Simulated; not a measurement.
## Which site? a vacancy of O in a frame of glassy nearly rigid 77ZrO2-23SiO2 (mol %) from 1800 K (90 atoms)

Aim: make a vacancy of O at several sites of a frame of glassy nearly rigid 77ZrO2-23SiO2 (mol %) from 1800 K (90 atoms), relax each, and compare their energies.

Main program and level: unnamed code; Kohn-Sham DFT, PBE, PAW (set soft_1), plane waves.

### 1. The structure

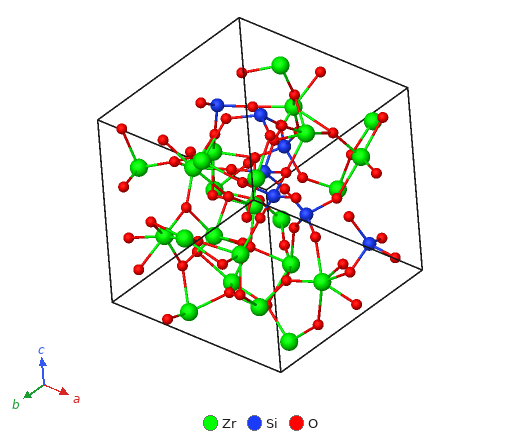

Start, viewed from a free direction; zirconium green, silicon blue, oxygen red. Some periodic images of atoms are drawn too.

The cell holds 90 atoms: 23 Zr, 7 Si and 60 O. Cell: a = 10.716 Å, b = 10.716 Å, c = 10.716 Å, α = 90.0°, β = 90.0°, γ = 90.0°. 90 atoms (23 Zr, 7 Si, 60 O) placed at random at 4.39 g/cm³, melted at 4000 K for 10 ps at fixed volume with the Morse and Coulomb pair potential with partial charges (Pedone, Malavasi, Menziani, Cormack and Segre, J. Phys. Chem. B 110, 11780 (2006)). Snapshot at the end of a hold of 10 ps at 1800 K and fixed volume.

What the set-up can't give: The starting topology of bonds comes from the classical model, and needn't be the one that DFT or experiment would give. The Brillouin zone is sampled at Γ only, in a cell whose shortest periodic width is 11 Å.

### 2. Single point at the start

A single point comes first, to see the forces before anything moves.

The input, input.yaml:

```yaml
crystal:
  lattice:
    - [10.716, 0.0, 0.0]
    - [0.0, 10.716, 0.0]
    - [0.0, 0.0, 10.716]
  atoms:
    - { symbol: Zr, position: [0.1858, 0.81796, 0.3322] }
    - { symbol: Zr, position: [0.01229, 0.33872, 0.40934] }
    - { symbol: Zr, position: [0.25432, 0.6642, 0.64631] }
    - { symbol: Zr, position: [0.45949, 0.78465, 0.41998] }
    - { symbol: Zr, position: [0.12554, 0.10786, 0.22727] }
    - { symbol: Zr, position: [0.67132, 0.73114, 0.63706] }
    - { symbol: Zr, position: [0.45071, 0.73578, 0.85067] }
    - { symbol: Zr, position: [0.98048, 0.50038, 0.71602] }
    - { symbol: Zr, position: [0.96044, 0.87235, 0.75138] }
    - { symbol: Zr, position: [0.94662, 0.86967, 0.07435] }
    - { symbol: Zr, position: [0.66738, 0.98437, 0.86242] }
    - { symbol: Zr, position: [0.39845, 0.55251, 0.16414] }
    - { symbol: Zr, position: [0.45394, 0.98678, 0.11326] }
    - { symbol: Zr, position: [0.46058, 0.11748, 0.60805] }
    - { symbol: Zr, position: [0.84464, 0.17989, 0.66159] }
    - { symbol: Zr, position: [0.22602, 0.99638, 0.82261] }
    - { symbol: Zr, position: [0.86972, 0.73258, 0.3926] }
    - { symbol: Zr, position: [0.51466, 0.24516, 0.84664] }
    - { symbol: Zr, position: [0.08019, 0.56914, 0.13907] }
    - { symbol: Zr, position: [0.66261, 0.74061, 0.08243] }
    - { symbol: Zr, position: [0.99356, 0.24351, 0.95015] }
    - { symbol: Zr, position: [0.82023, 0.47927, 0.13452] }
    - { symbol: Zr, position: [0.71886, 0.9732, 0.37032] }
    - { symbol: Si, position: [0.43335, 0.38833, 0.53891] }
    - { symbol: Si, position: [0.2622, 0.47796, 0.88794] }
    - { symbol: Si, position: [0.13883, 0.05897, 0.55242] }
    - { symbol: Si, position: [0.69715, 0.52693, 0.85695] }
    - { symbol: Si, position: [0.70737, 0.42637, 0.43146] }
    - { symbol: Si, position: [0.36315, 0.25898, 0.30652] }
    - { symbol: Si, position: [0.84052, 0.16551, 0.17542] }
    - { symbol: O, position: [0.78242, 0.81491, 0.7563] }
    - { symbol: O, position: [0.03528, 0.17961, 0.56054] }
    - { symbol: O, position: [0.06252, 0.46494, 0.54869] }
    - { symbol: O, position: [0.8177, 0.28614, 0.0789] }
    - { symbol: O, position: [0.6483, 0.14086, 0.69626] }
    - { symbol: O, position: [0.91426, 0.31923, 0.77919] }
    - { symbol: O, position: [0.3551, 0.89837, 0.27926] }
    - { symbol: O, position: [0.56001, 0.86682, 0.97224] }
    - { symbol: O, position: [0.48198, 0.6927, 0.59284] }
    - { symbol: O, position: [0.96382, 0.48744, 0.29245] }
    - { symbol: O, position: [0.43958, 0.31014, 0.67] }
    - { symbol: O, position: [0.38314, 0.13347, 0.23382] }
    - { symbol: O, position: [0.68762, 0.79804, 0.45395] }
    - { symbol: O, position: [0.43452, 0.243, 0.45343] }
    - { symbol: O, position: [0.0501, 0.89852, 0.91328] }
    - { symbol: O, position: [0.95024, 0.67078, 0.05755] }
    - { symbol: O, position: [0.28593, 0.82122, 0.7808] }
    - { symbol: O, position: [0.86439, 0.90944, 0.2659] }
    - { symbol: O, position: [0.07969, 0.66058, 0.7298] }
    - { symbol: O, position: [0.54896, 0.8692, 0.72485] }
    - { symbol: O, position: [0.47726, 0.66188, 0.0347] }
    - { symbol: O, position: [0.13138, 0.44449, 0.83244] }
    - { symbol: O, position: [0.70876, 0.55167, 0.99217] }
    - { symbol: O, position: [0.91255, 0.07895, 0.07828] }
    - { symbol: O, position: [0.24364, 0.50844, 0.02617] }
    - { symbol: O, position: [0.86296, 0.03282, 0.80272] }
    - { symbol: O, position: [0.56929, 0.10552, 0.98003] }
    - { symbol: O, position: [0.60649, 0.87202, 0.21392] }
    - { symbol: O, position: [0.32932, 0.49139, 0.56994] }
    - { symbol: O, position: [0.76166, 0.5744, 0.46274] }
    - { symbol: O, position: [0.39691, 0.3903, 0.88266] }
    - { symbol: O, position: [0.81252, 0.54696, 0.74154] }
    - { symbol: O, position: [0.02976, 0.73108, 0.30156] }
    - { symbol: O, position: [0.14573, 0.21457, 0.08126] }
    - { symbol: O, position: [0.39208, 0.3928, 0.27197] }
    - { symbol: O, position: [0.11092, 0.92632, 0.17973] }
    - { symbol: O, position: [0.19084, 0.27368, 0.3229] }
    - { symbol: O, position: [0.23228, 0.64781, 0.22624] }
    - { symbol: O, position: [0.81809, 0.05658, 0.49263] }
    - { symbol: O, position: [0.49384, 0.63396, 0.30984] }
    - { symbol: O, position: [0.27346, 0.75266, 0.4856] }
    - { symbol: O, position: [0.13418, 0.00169, 0.40549] }
    - { symbol: O, position: [0.33842, 0.5935, 0.82317] }
    - { symbol: O, position: [0.82423, 0.34139, 0.51763] }
    - { symbol: O, position: [0.6968, 0.1313, 0.25067] }
    - { symbol: O, position: [0.78426, 0.87097, 0.99092] }
    - { symbol: O, position: [0.95451, 0.20346, 0.27164] }
    - { symbol: O, position: [0.75447, 0.64705, 0.21136] }
    - { symbol: O, position: [0.65802, 0.37787, 0.84186] }
    - { symbol: O, position: [0.72506, 0.39651, 0.29793] }
    - { symbol: O, position: [0.10015, 0.9717, 0.65501] }
    - { symbol: O, position: [0.90525, 0.80498, 0.55143] }
    - { symbol: O, position: [0.57183, 0.40988, 0.51002] }
    - { symbol: O, position: [0.53669, 0.9892, 0.47753] }
    - { symbol: O, position: [0.30184, 0.96828, 0.00542] }
    - { symbol: O, position: [0.98409, 0.43981, 0.05201] }
    - { symbol: O, position: [0.28109, 0.07755, 0.55894] }
    - { symbol: O, position: [0.59916, 0.6217, 0.81127] }
    - { symbol: O, position: [0.39924, 0.10625, 0.78965] }
    - { symbol: O, position: [0.12908, 0.1523, 0.83241] }
kpoints:
  mp_grid: { grid: [1, 1, 1] }
hamiltonian:
  xc: pbe
  pseudopotentials: { kind: paw, paw: { folder: soft_1 } }
scf:
  occupations: { method: fermi_dirac, width: 0.155 }
output:
  forces: true
```

Run with:

```
$ dft run input.yaml --threads 4 --pin off --max-ram 8192MiB --backend cpu --events-out ev --progress --plain --runs-dir out
```

Numbers of over 12 decimals in the logs are rounded to 6 here.

The log of the run:

```text
band count auto-derived: 430 (N_el = 664.0; filled up to band 332; 422 by the electrons, moments and atoms)
[...]
Pseudopotentials: kind: paw
Pseudopotential: Zr, paw, valence charge 12, recommended cutoff 420 eV (normal), soft_1/Zr.paw
Pseudopotential: Si, paw, valence charge 4, recommended cutoff 420 eV (normal), soft_1/Si.paw
Pseudopotential: O, paw, valence charge 6, recommended cutoff 420 eV (normal), soft_1/O.paw
[... 5 lines on functional and potentials left out ...]
Crystal: 90 atoms, lattice volume = 1230.547 Å³
Basis set: ecut = 420 eV, 23871 PW (Γ), exchange–correlation on 144×144×144 points (8 copies of the dense FFT grid, shifted against one another)
Bands: 430, of which v1, the nominal top of the filled ones, is band 332 counted from 1 (331 counted from 0)
Symmetry: 1 space group operations
Space group: P1 (ITA 1), of the structure as read, at distance tolerance 1.1e-4 Å
k-points: 1
[... 7 lines on functional and potentials left out ...]
Initial density: superposition of atomic densities (chi_scale 0.1, normalization cell, long waves 3 % of neutral atoms (reshape's long-wave potential 1.03 eV rms, cloud 2.41 Å wide))
Initial wavefunctions: pseudopotential atomic-orbital guess
[...]
SCF iter   1: F=—  HF=-134868.284296 eV  |F-HF|=—  |Δ(HF+E_count)|=         —  Δρ=7.31e-2  dr2=1.86e2  ethr=3.10e-3  ⟨swp⟩=6.0  Hψ=1615  notcnv=0
preconditioner: auto → LDOS  [metal: Δε(μ)=0.058 eV  Ē_g=10.723 eV  σ=0.155 eV  W_gap=0.09  n_scr=304 (ndim 8)  ℏωp=23.2 eV  f_vac=0.025  D(μ)=16.22/eV (n_scr^D=80)  β→1.0]
[...]
SCF iter  15: F=—  HF=-134840.278892 eV  |F-HF|=—  |Δ(HF+E_count)|=   2.14e-7  Δρ=2.82e-6  dr2=1.16e-7  ethr=7.00e-11  ⟨swp⟩=2.0  Hψ=655  notcnv=0  defer=10
SCF iter  16: F=-134840.278892 eV  HF=-134840.278892 eV  |F-HF|=1.81e-8  |Δ(HF+E_count)|=   5.40e-8  Δρ=1.97e-6  dr2=4.64e-8  ethr=1.51e-11  ⟨swp⟩=4.0  Hψ=1273  notcnv=0
SCF 1 converged in 16 iterations: F = -134840.278892 eV  dr2 = 4.64e-8
[...]
SCF converged after 16 iterations
Free energy (F): -134840.278892 eV
Harris-Foulkes:  -134840.278892 eV  (|F-HF|=1.81e-8)
Internal energy: -134840.275207 eV  (E = F + TS)
E sigma→0 (E₀):  -134840.277050 eV
Entropy (-TS):   -0.003685 eV (-0.041 meV/atom)
Fermi energy:    8.763953 eV
--- Per-component energies (eV) ---
[...]
Σ components = -134840.278892   (vs F -134840.278892, Δ=0.00e0)
--- Forces (eV/Å), atoms counted from 1 ---
  atom   1  Zr    -0.40136968     2.13813056    -2.18564504
  atom   2  Zr     0.00049437     1.28834983     2.02885429
  atom   3  Zr     0.25669279    -1.95588268     0.75075215
  atom   4  Zr     2.85874518     0.76547291    -0.79788781
[...]
atom  90  O     -1.54641886     0.09386850     1.22164956
  max |Σ_I F_I| component: 6.81e-5 eV/Å
```

Run time: 17 s. Hardware: 4 threads of Intel Xeon Platinum 8375C at 2.90GHz (Ice Lake), shared host; peak memory 1.9 GiB; 57 s of CPU time.

The r.m.s. force at the start is 1.9 eV/Å.

### 3. Relaxation

With the cell held, the atoms are moved downhill towards a nearby minimum.

The input, input.yaml:

```yaml
crystal:
  lattice:
    - [10.716, 0.0, 0.0]
    - [0.0, 10.716, 0.0]
    - [0.0, 0.0, 10.716]
  atoms:
    [... the 90 atom lines of step 2 ...]
kpoints:
  mp_grid: { grid: [1, 1, 1] }
hamiltonian:
  xc: pbe
  pseudopotentials: { kind: paw, paw: { folder: soft_1 } }
scf:
  occupations: { method: fermi_dirac, width: 0.155 }
output:
  forces: true
relax:
  f_tol: 0.05
  max_steps: 120
```

The log of the run:

```text
[...]
Crystal: 90 atoms, lattice volume = 1230.547 Å³
Basis set: ecut = 420 eV, 23871 PW (Γ), exchange–correlation on 144×144×144 points (8 copies of the dense FFT grid, shifted against one another)
Bands: 430, of which v1, the nominal top of the filled ones, is band 332 counted from 1 (331 counted from 0)
Symmetry: 1 space group operations
[...]
k-points: 1
[...]
SCF iter   1: F=—  HF=-134868.284296 eV  |F-HF|=—  |Δ(HF+E_count)|=         —  Δρ=7.31e-2  dr2=1.86e2  ethr=3.10e-3  ⟨swp⟩=6.0  Hψ=1615  notcnv=0
[...]
SCF iter  10: F=—  HF=-134840.278781 eV  |F-HF|=—  |Δ(HF+E_count)|=   2.25e-4  Δρ=1.12e-4  dr2=1.57e-4  ethr=1.05e-7  ⟨swp⟩=2.0  Hψ=659  notcnv=0  defer=10
SCF iter  11: F=-134840.278880 eV  HF=-134840.278858 eV  |F-HF|=2.26e-5  |Δ(HF+E_count)|=   7.72e-5  Δρ=4.44e-5  dr2=3.05e-5  ethr=9.41e-9  ⟨swp⟩=2.0  Hψ=1424  notcnv=0
SCF 1 converged in 11 iterations: F = -134840.278880 eV  dr2 = 3.05e-5
[...]
relax step   1: F+E_penalty+E_count = -134840.27888037 eV  Δ(F+E_penalty+E_count) = +0.000e0 eV  max|allowed force component| = 7.844e0 eV/Å  Δτ_max = 0.0000 Å  (11 SCF iters, dr2 threshold 6.25e-5 eV, accepted)
[...]
relax step   2: F+E_penalty+E_count = -134851.04852903 eV  Δ(F+E_penalty+E_count) = -1.077e1 eV  max|allowed force component| = 4.631e0 eV/Å  Δτ_max = 0.1949 Å  (8 SCF iters, dr2 threshold 1.00e-4 eV, accepted)
[...]
relax step   3: F+E_penalty+E_count = -134855.01233882 eV  Δ(F+E_penalty+E_count) = -3.964e0 eV  max|allowed force component| = 2.304e0 eV/Å  Δτ_max = 0.2000 Å  (8 SCF iters, dr2 threshold 1.00e-4 eV, accepted)
relax step   4: F+E_penalty+E_count = -134857.02799219 eV  Δ(F+E_penalty+E_count) = -2.016e0 eV  max|allowed force component| = 5.350e-1 eV/Å  Δτ_max = 0.1975 Å  (8 SCF iters, dr2 threshold 1.00e-4 eV, accepted)
relax step   5: F+E_penalty+E_count = -134857.57003178 eV  Δ(F+E_penalty+E_count) = -5.420e-1 eV  max|allowed force component| = 3.809e-1 eV/Å  Δτ_max = 0.2000 Å  (8 SCF iters, dr2 threshold 1.79e-5 eV, accepted)
relax step   6: F+E_penalty+E_count = -134857.81867785 eV  Δ(F+E_penalty+E_count) = -2.486e-1 eV  max|allowed force component| = 3.461e-1 eV/Å  Δτ_max = 0.2000 Å  (8 SCF iters, dr2 threshold 9.07e-6 eV, accepted)
relax step   7: F+E_penalty+E_count = -134857.96477714 eV  Δ(F+E_penalty+E_count) = -1.461e-1 eV  max|allowed force component| = 2.481e-1 eV/Å  Δτ_max = 0.2000 Å  (6 SCF iters, dr2 threshold 6.07e-5 eV, accepted)
relax step   8: F+E_penalty+E_count = -134858.07330766 eV  Δ(F+E_penalty+E_count) = -1.085e-1 eV  max|allowed force component| = 2.557e-1 eV/Å  Δτ_max = 0.1904 Å  (7 SCF iters, dr2 threshold 3.16e-5 eV, accepted)
relax step   9: F+E_penalty+E_count = -134858.22301141 eV  Δ(F+E_penalty+E_count) = -1.497e-1 eV  max|allowed force component| = 2.106e-1 eV/Å  Δτ_max = 0.2000 Å  (7 SCF iters, dr2 threshold 3.36e-5 eV, accepted)
relax step  10: F+E_penalty+E_count = -134858.28209056 eV  Δ(F+E_penalty+E_count) = -5.908e-2 eV  max|allowed force component| = 3.344e-1 eV/Å  Δτ_max = 0.1953 Å  (7 SCF iters, dr2 threshold 3.01e-5 eV, accepted)
relax step  11: F+E_penalty+E_count = -134858.32136709 eV  Δ(F+E_penalty+E_count) = -3.928e-2 eV  max|allowed force component| = 1.487e-1 eV/Å  Δτ_max = 0.1402 Å  (6 SCF iters, dr2 threshold 7.59e-5 eV, accepted)
relax step  12: F+E_penalty+E_count = -134858.33135885 eV  Δ(F+E_penalty+E_count) = -9.992e-3 eV  max|allowed force component| = 9.409e-2 eV/Å  Δτ_max = 0.0586 Å  (6 SCF iters, dr2 threshold 4.37e-6 eV, accepted)
[...]
relax step  13: F+E_penalty+E_count = -134858.33369788 eV  Δ(F+E_penalty+E_count) = -2.339e-3 eV  max|allowed force component| = 3.402e-2 eV/Å  Δτ_max = 0.0194 Å  (8 SCF iters, accepted)
SCF converged after 8 iterations
Free energy (F): -134858.333698 eV
[...]
Internal energy: -134858.333536 eV  (E = F + TS)
E sigma→0 (E₀):  -134858.333617 eV
Entropy (-TS):   -0.000162 eV (-0.002 meV/atom)
Fermi energy:    8.645529 eV
[...]
Σ components = -134858.333698   (vs F -134858.333698, Δ=0.00e0)
--- Forces (eV/Å), atoms counted from 1 ---
  atom   1  Zr    -0.00079591    -0.00692000    -0.00898000
  atom   2  Zr     0.00015465    -0.00903833    -0.02790797
  atom   3  Zr     0.00557775     0.00753664    -0.00093424
  atom   4  Zr     0.00240281    -0.00763946    -0.01507350
[...]
atom  90  O      0.00894560    -0.00754070    -0.00623399
  max |Σ_I F_I| component: 2.34e-5 eV/Å
--- Relaxed structure (13 steps of the walk, 13 accepted, 0 SCFs on fresh bases) ---
  F+E_penalty+E_count = -134858.33369788 eV   max|allowed force component| = 3.402e-2 eV/Å
  atoms:
    - { symbol: Zr, position: [0.181743, 0.827424, 0.319389] }
    - { symbol: Zr, position: [-0.00595272, 0.335264, 0.420419] }
    - { symbol: Zr, position: [0.297411, 0.660750, 0.627707] }
    - { symbol: Zr, position: [0.471796, 0.801186, 0.404142] }
[...]
- { symbol: O, position: [0.125004, 0.142014, 0.862479] }
```

Elapsed: 91 s, on 4 threads; peak memory 1.9 GiB.

The relaxation converged after 13 steps, 18.1 eV below its start, with a largest force component of 0.034 eV/Å.

### 4. Single point at the relaxed geometry

One more single point at the end of the walk gives the fuller output and checks the residual forces.

The input, input.yaml:

```yaml
crystal:
  lattice:
    - [10.716, 0.0, 0.0]
    - [0.0, 10.716, 0.0]
    - [0.0, 0.0, 10.716]
  atoms:
    - { symbol: Zr, position: [0.18174, 0.82742, 0.31939] }
    - { symbol: Zr, position: [0.99405, 0.33526, 0.42042] }
    - { symbol: Zr, position: [0.29741, 0.66075, 0.62771] }
    - { symbol: Zr, position: [0.4718, 0.80119, 0.40414] }
    - { symbol: Zr, position: [0.11564, 0.12127, 0.21606] }
    - { symbol: Zr, position: [0.69274, 0.71711, 0.63108] }
    [... 78 atom lines left out ...]
    - { symbol: O, position: [0.3082, 0.96516, 0.98872] }
    - { symbol: O, position: [0.98344, 0.46378, 0.0307] }
    - { symbol: O, position: [0.24962, 0.10892, 0.5914] }
    - { symbol: O, position: [0.59758, 0.61737, 0.78374] }
    - { symbol: O, position: [0.41145, 0.08149, 0.77674] }
    - { symbol: O, position: [0.125, 0.14201, 0.86248] }
kpoints:
  mp_grid: { grid: [1, 1, 1] }
hamiltonian:
  xc: pbe
  pseudopotentials: { kind: paw, paw: { folder: soft_1 } }
scf:
  occupations: { method: fermi_dirac, width: 0.155 }
output:
  forces: true
  stress: true
  populations: true
  dos:
    method: { smearing: { sigma: 0.15 } }
    de: 0.1
    projected: { site_lists: { O: [O], Si: [Si], Zr: [Zr] } }
  eigenvalues: true
  write_density: true
  write_potential: true
  volumetric_format: npy
  elf: true
```

The log of the run:

```text
[...]
Crystal: 90 atoms, lattice volume = 1230.547 Å³
Basis set: ecut = 420 eV, 23871 PW (Γ), exchange–correlation on 144×144×144 points (8 copies of the dense FFT grid, shifted against one another)
Bands: 430, of which v1, the nominal top of the filled ones, is band 332 counted from 1 (331 counted from 0)
Symmetry: 1 space group operations
[...]
k-points: 1
[...]
SCF iter   1: F=—  HF=-134885.126256 eV  |F-HF|=—  |Δ(HF+E_count)|=         —  Δρ=6.65e-2  dr2=1.19e2  ethr=3.10e-3  ⟨swp⟩=6.0  Hψ=1611  notcnv=0
[...]
SCF iter  15: F=-134858.333699 eV  HF=-134858.333699 eV  |F-HF|=2.61e-8  |Δ(HF+E_count)|=   6.27e-8  Δρ=2.29e-6  dr2=5.98e-8  ethr=1.51e-11  ⟨swp⟩=8.0  Hψ=2462  notcnv=0
SCF 1 converged in 15 iterations: F = -134858.333699 eV  dr2 = 5.98e-8
[...]
SCF converged after 15 iterations
Free energy (F): -134858.333699 eV
[...]
Internal energy: -134858.333537 eV  (E = F + TS)
E sigma→0 (E₀):  -134858.333618 eV
Entropy (-TS):   -0.000162 eV (-0.002 meV/atom)
Fermi energy:    8.645535 eV
[...]
--- Forces (eV/Å), atoms counted from 1 ---
  atom   1  Zr     0.00026434    -0.00613378    -0.00923047
  atom   2  Zr    -0.00091609    -0.00861176    -0.02759552
  atom   3  Zr     0.00588617     0.00797773    -0.00197805
  atom   4  Zr     0.00094855    -0.00852365    -0.01485020
  atom   5  Zr     0.03392162    -0.01108254    -0.01564767
  atom   6  Zr    -0.00173814     0.00269156     0.00110199
  atom   7  Zr    -0.00325239     0.00719749     0.00928691
  atom   8  Zr    -0.00014088    -0.00987135     0.01164285
  atom   9  Zr    -0.00850754     0.00432206     0.00437725
  atom  10  Zr     0.00167699    -0.00441026     0.00125098
  atom  11  Zr    -0.00140228     0.00333391     0.01198895
  atom  12  Zr    -0.01416324    -0.01235119    -0.00387560
  atom  13  Zr     0.00477318     0.00192618     0.00035683
  atom  14  Zr     0.01248989    -0.00095018     0.00768634
[...]
atom  89  O      0.00020164    -0.00396211     0.00126455
  atom  90  O      0.00831235    -0.00665791    -0.00584471
  max |Σ_I F_I| component: 8.83e-5 eV/Å
--- Stress (GPa, compression-positive) ---
       -0.723970       1.044882       2.402345
        1.044882      -0.465637       0.310445
        2.402344       0.310445      -1.748868
  P = ⅓ Tr σ = -0.9795 GPa (-9.795 kbar)
--- Band table (eV) ---
[...]
--- Löwdin populations: 90 sites ---
  site symbol       q [e]
     0     Zr     10.5216
     1     Zr     10.4555
     2     Zr     10.4368
[...]
89      O      6.6286
  spilling = 0.005842 (of n_electrons = 664.000000)
```

The job ended after 21 s (4 threads; peak memory 1.9 GiB; 77 s of CPU time).

Numbers from this run:

```
free energy                                      : -134858.3337 eV
free energy per atom                             : -1498.4259 eV/atom
SCF cycles                                       : 15
pressure                                         : -0.9795 GPa
r.m.s. force component                           : 0.00785 eV/Å
longest force                                    : 0.03897 eV/Å
Fermi energy                                     : 8.646 eV
gap (highest filled to lowest empty level) : 3.756 eV
spilling of the projection                       : 0.005842
```

(Continued in part 2 of 3.)

[Logs are printed without paths, hosts, clocks, repeated set-up lines and the standing remarks that a program may print on its own settings, such as how far it seeks lower states.]

[Hosts, paths, dates, database ids (printed as entryN), source tags and the programs' standing remarks are cut or masked in the printed files.]
